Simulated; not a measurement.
**C3H10Si2: inputs that go wrong**

Aim: try 3 inputs for C3H10Si2 as typed, read how each ends, and find what has to change.

Computed with an electronic-structure code, Gaussian basis. Level: the settings change from run to run.

### 1 The geometry

The structure was relaxed beforehand with PBE0-D4 in a triple-zeta def2 set.

SMILES `C[Si]1([SiH3])CC1`, 15 atoms, charge 0, spin multiplicity 1.

Atoms are counted from 1 here; the program's logs count them from 0.

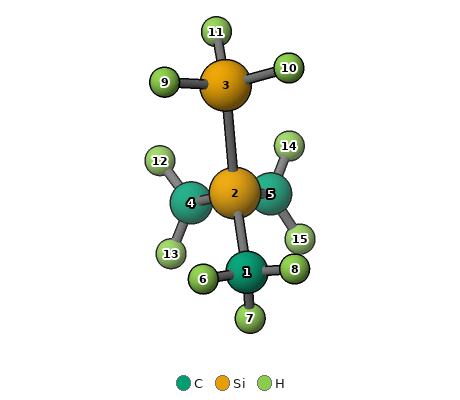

The structure; carbon teal, silicon amber, hydrogen green; atoms are numbered from 1 in the order of the file.

### 2 Input 1

in.yaml reads:

```yaml
crystal:
  periodic: [false, false, false]
  atoms:
    - {symbol: C, position_ang: [-1.416869, 0.020242, 0.196917]}
    - {symbol: Si, position_ang: [-0.124062, -0.013757, 0.027776]}
    - {symbol: Si, position_ang: [0.637097, -1.028349, 0.726041]}
    - {symbol: C, position_ang: [0.497623, 0.943822, -0.203539]}
    - {symbol: C, position_ang: [0.297692, 0.482620, -0.918763]}
    - {symbol: H, position_ang: [-1.581246, 0.078871, 0.833966]}
    - {symbol: H, position_ang: [-1.471720, 0.618123, -0.120630]}
    - {symbol: H, position_ang: [-1.754175, -0.615425, -0.024454]}
    - {symbol: H, position_ang: [0.573771, -1.008540, 1.513421]}
    - {symbol: H, position_ang: [0.373659, -1.837389, 0.349338]}
    - {symbol: H, position_ang: [1.493471, -0.916112, 0.395220]}
    - {symbol: H, position_ang: [1.215469, 1.022231, 0.023082]}
    - {symbol: H, position_ang: [0.085682, 1.498826, -0.154238]}
    - {symbol: H, position_ang: [0.970654, 0.158606, -1.189342]}
    - {symbol: H, position_ang: [-0.123476, 0.638034, -1.589598]}
basis:
  gaussian: {orbitals: x2c-TZVPPall}
magnetization: {spin_polarized: true, initial_magnetization: 2}
hamiltonian: {xc: {name: r2SCAN0}}
scf: {lower_state_search: light}
output: {forces: true}
```

Launch:

```bash
dft run in.yaml --threads 4 --pin off --events-out ev --progress --plain --max-ram 10444MiB
```

What it wrote (excerpt; [...] marks lines left out):

```text
Functional definition: r2SCAN0
  name "r2SCAN0"
  cite "Bursch, Neugebauer, Ehlert & Grimme, J. Chem. Phys. 156, 134105 (2022) doi:10.1063/5.0086040"
  cite "Furness, Kaplan, Ning, Perdew & Sun, J. Phys. Chem. Lett. 11, 8208 (2020) doi:10.1021/acs.jpclett.0c02405"
  cite "Furness, Kaplan, Ning, Perdew & Sun, J. Phys. Chem. Lett. 11, 9248 (2020) doi:10.1021/acs.jpclett.0c03077"
  parent r2scan
[...]
1734 factors; their error is unknown
[...]
mean field -18918.31882635 eV, -695.2353935712 hartree, gradient 9.7e-6 eV, S^2 2.010798; 6 other end points of the search recorded, 0 dependent functions left out
[...]
reference -18918.31883874 eV, -695.2353940265 hartree; 29, 27 occupied and 288, 290 virtual orbitals, 1734 factors
Total energy: -18918.31883874 eV, -695.2353940265 hartree
Relativity: scalar
Atom 0 at    -1.416869     0.020242     0.196917 Å, force    -6.919685   -22.524294   -15.444291 eV/Å
Atom 1 at    -0.124062    -0.013757     0.027776 Å, force   -50.234782   -48.802375    39.561489 eV/Å
Atom 2 at     0.637097    -1.028349     0.726041 Å, force     7.125050   -10.268709   -16.335236 eV/Å
Atom 3 at     0.497623     0.943822    -0.203539 Å, force    55.460054    72.903065    66.027850 eV/Å
Atom 4 at     0.297692     0.482620    -0.918763 Å, force    -3.403199   -26.811055  -126.421341 eV/Å
Atom 5 at    -1.581246     0.078871     0.833966 Å, force   -14.721979     5.264271    55.436887 eV/Å
Atom 6 at    -1.471720     0.618123    -0.120630 Å, force    -6.687081    44.358236   -24.725190 eV/Å
Atom 7 at    -1.754175    -0.615425    -0.024454 Å, force   -15.192931   -25.547989   -10.436954 eV/Å
Atom 8 at     0.573771    -1.008540     1.513421 Å, force    -3.997178     1.042041    75.819434 eV/Å
Atom 9 at     0.373659    -1.837389     0.349338 Å, force   -12.419872   -34.502225   -16.364257 eV/Å
Atom 10 at     1.493471    -0.916112     0.395220 Å, force    39.004559     5.815822   -14.886650 eV/Å
Atom 11 at     1.215469     1.022231     0.023082 Å, force    29.527327     6.239610     9.874509 eV/Å
Atom 12 at     0.085682     1.498826    -0.154238 Å, force   -25.599207    39.163737     7.266505 eV/Å
Atom 13 at     0.970654     0.158606    -1.189342 Å, force    19.529904   -11.288054   -11.348243 eV/Å
Atom 14 at    -0.123476     0.638034    -1.589598 Å, force   -11.470982     4.957920   -18.024513 eV/Å
Dipole moment:    -0.275432     0.338541    -0.359282 e Å
```

Wall time 54 s (4 threads of AMD EPYC 7R13, shared host); peak memory 2.1 GiB.

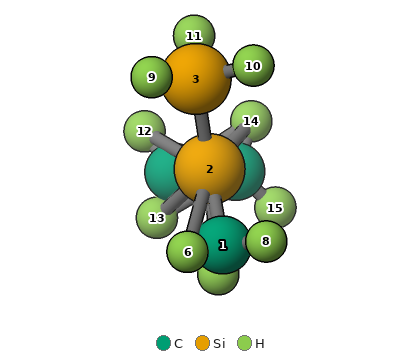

The geometry of this input.

Diagnosis: The run converged, but a converged run isn't a right one. The geometry is squeezed well below its size. The shortest distance is 0.66 Å (C1–H6), against 1.08 Å in the relaxed molecule. It also asks for charge 0 and multiplicity 3, another species or state than the molecule above. Its energy is no property of the relaxed molecule. Fix: use the relaxed coordinates, and set charge and spin to those of the species named.

### 3 Input 2

in.yaml reads:

```yaml
crystal:
  periodic: [false, false, false]
  atoms:
    - {symbol: C, position_ang: [-1.804384, 0.001968, 0.421105]}
    - {symbol: Si, position_ang: [-0.202610, -0.035637, 0.159824]}
    - {symbol: Si, position_ang: [1.091043, -1.730293, 1.076413]}
    - {symbol: C, position_ang: [0.631378, 1.626360, -0.407356]}
    - {symbol: C, position_ang: [0.544890, 0.605401, -1.515954]}
    - {symbol: H, position_ang: [-2.318555, 0.167911, 1.459272]}
    - {symbol: H, position_ang: [-2.419741, 0.772382, -0.200782]}
    - {symbol: H, position_ang: [-2.594148, -0.866059, -0.116222]}
    - {symbol: H, position_ang: [0.836486, -1.704238, 2.501480]}
    - {symbol: H, position_ang: [0.643089, -3.098801, 0.634235]}
    - {symbol: H, position_ang: [2.485879, -1.587961, 0.649075]}
    - {symbol: H, position_ang: [1.822123, 1.816198, -0.121851]}
    - {symbol: H, position_ang: [0.091410, 2.612482, -0.284544]}
    - {symbol: H, position_ang: [1.360629, 0.397185, -2.050338]}
    - {symbol: H, position_ang: [-0.224469, 0.967697, -2.304949]}
basis:
  gaussian: {orbitals: cc-pVDZ}
total_charge: 3
magnetization: {spin_polarized: true, initial_magnetization: 1}
hamiltonian: {xc: {name: B2GP-PLYP}, pseudopotentials: {relativity: scalar}}
```

Launched as before.

What it wrote (excerpt; [...] marks lines left out):

```text
Functional definition: B2GP-PLYP
  name "B2GP-PLYP"
  cite "Karton, Tarnopolsky, Lamère, Schatz & Martin, J. Phys. Chem. A 112, 12868 (2008) doi:10.1021/jp801805p"
  cite "Becke, Phys. Rev. A 38, 3098 (1988) doi:10.1103/PhysRevA.38.3098"
  cite "Lee, Yang & Parr, Phys. Rev. B 37, 785 (1988) doi:10.1103/PhysRevB.37.785"
[...]
1190 factors; integrals over basis functions are off by at most 1.4e-3 eV
[...]
mean field -18992.47447697 eV, -697.9605634670 hartree, gradient 1.9e-6 eV, S^2 1.404392; 8 other end points of the search recorded, 0 dependent functions left out
13 core orbitals not correlated: weight in the atoms' cores, before any rotation towards them, 1.000 or more for the frozen orbitals, at most 0.000 for the correlated occupied ones
reference -18992.47461137 eV, -697.9605684062 hartree; 14, 13 occupied and 101, 102 virtual orbitals, 1190 factors
second order -18.25049526 eV of doubles, -0.00000000 eV of singles
Total energy: -18999.04478966 eV, -698.2020180051 hartree
Relativity: scalar
```

It took 21 s on 4 threads of AMD EPYC 7R13, shared host.

What is wrong: It ended without an error, which proves nothing about the input. The charge is far from anything that the molecule holds. The typed spin has to follow the charge. Its coordinates are also moved off the relaxed structure (shortest distance 1.00 Å, against 1.08 Å), and have to be restored too. It asks for charge +3; the species has 0. Its energy belongs to another ion. To mend it, type the charge that the molecule really has.

### 4 Input 3

in.yaml reads:

```yaml
crystal:
  periodic: [true, true, true]
  atoms:
    - {symbol: C, position_ang: [-2.024099, 0.028917, 0.328195]}
    - {symbol: Si, position_ang: [-0.177231, -0.022928, 0.046293]}
    - {symbol: Si, position_ang: [1.061828, -1.713915, 1.037202]}
    - {symbol: C, position_ang: [0.710891, 1.573037, -0.290770]}
    - {symbol: C, position_ang: [0.496153, 0.689458, -1.531272]}
    - {symbol: H, position_ang: [-2.258923, 0.131451, 1.389944]}
    - {symbol: H, position_ang: [-2.452867, 0.883033, -0.201050]}
    - {symbol: H, position_ang: [-2.505964, -0.879179, -0.040756]}
    - {symbol: H, position_ang: [0.956285, -1.680900, 2.522368]}
    - {symbol: H, position_ang: [0.622764, -3.062314, 0.582230]}
    - {symbol: H, position_ang: [2.489118, -1.526854, 0.658699]}
    - {symbol: H, position_ang: [1.736385, 1.703718, 0.038470]}
    - {symbol: H, position_ang: [0.142804, 2.498043, -0.257063]}
    - {symbol: H, position_ang: [1.386648, 0.264343, -1.982236]}
    - {symbol: H, position_ang: [-0.205793, 1.063391, -2.270854]}
basis:
  gaussian: {orbitals: aug-pcseg-2, point_charges: [{charge: -1.00, position_ang: [6.004, 0.588, 0.181]}]}
hamiltonian: {xc: {name: BHLYP}, dispersion: d4}
output: {forces: true}
```

Launched as before.

What it wrote:

```text
Error: YAML parse error: error: line 2 column 3: crystal: missing field `lattice` (a structure is typed as `lattice` and `atoms`, a molecule's as `atoms` in Å alone, or read from a run's directory, `checkpoint`)
 --> <input>:2:3
  |
1 | crystal:
2 |   periodic: [true, true, true]
  |   ^ crystal: missing field `lattice` (a structure is typed as `lattice` and `atoms`, a molecule's as `atoms` in Å alone, or read from a run's directory, `checkpoint`)
3 |   atoms:
4 |     - {symbol: C, position_ang: [-2.024099, 0.028917, 0.328195]}
  |
```

Wall time 0.05 s (4 threads of AMD EPYC 7R13, shared host).

**Diagnosis.** Refused before any calculation. The molecule is marked periodic without a cell. Fix: set periodic to false, or give a lattice, and remove the point charge.

### 5 How the tries ended

```tsv
input	level	ended	cause	time
1	r2SCAN0/x2c-TZVPPall	converged	the geometry is squeezed well below its size	54 s
2	B2GP-PLYP/cc-pVDZ	converged	the charge is far from anything that the molecule holds	21 s
3	BHLYP/aug-pcseg-2	refused	the molecule is marked periodic without a cell	0.05 s
```

**Reading.** 2 converged, 1 refused. A refusal costs next to no computing time. The dangerous case is the input that converges on a wrong geometry, charge, spin, basis or grid: often only a look at the input shows it.
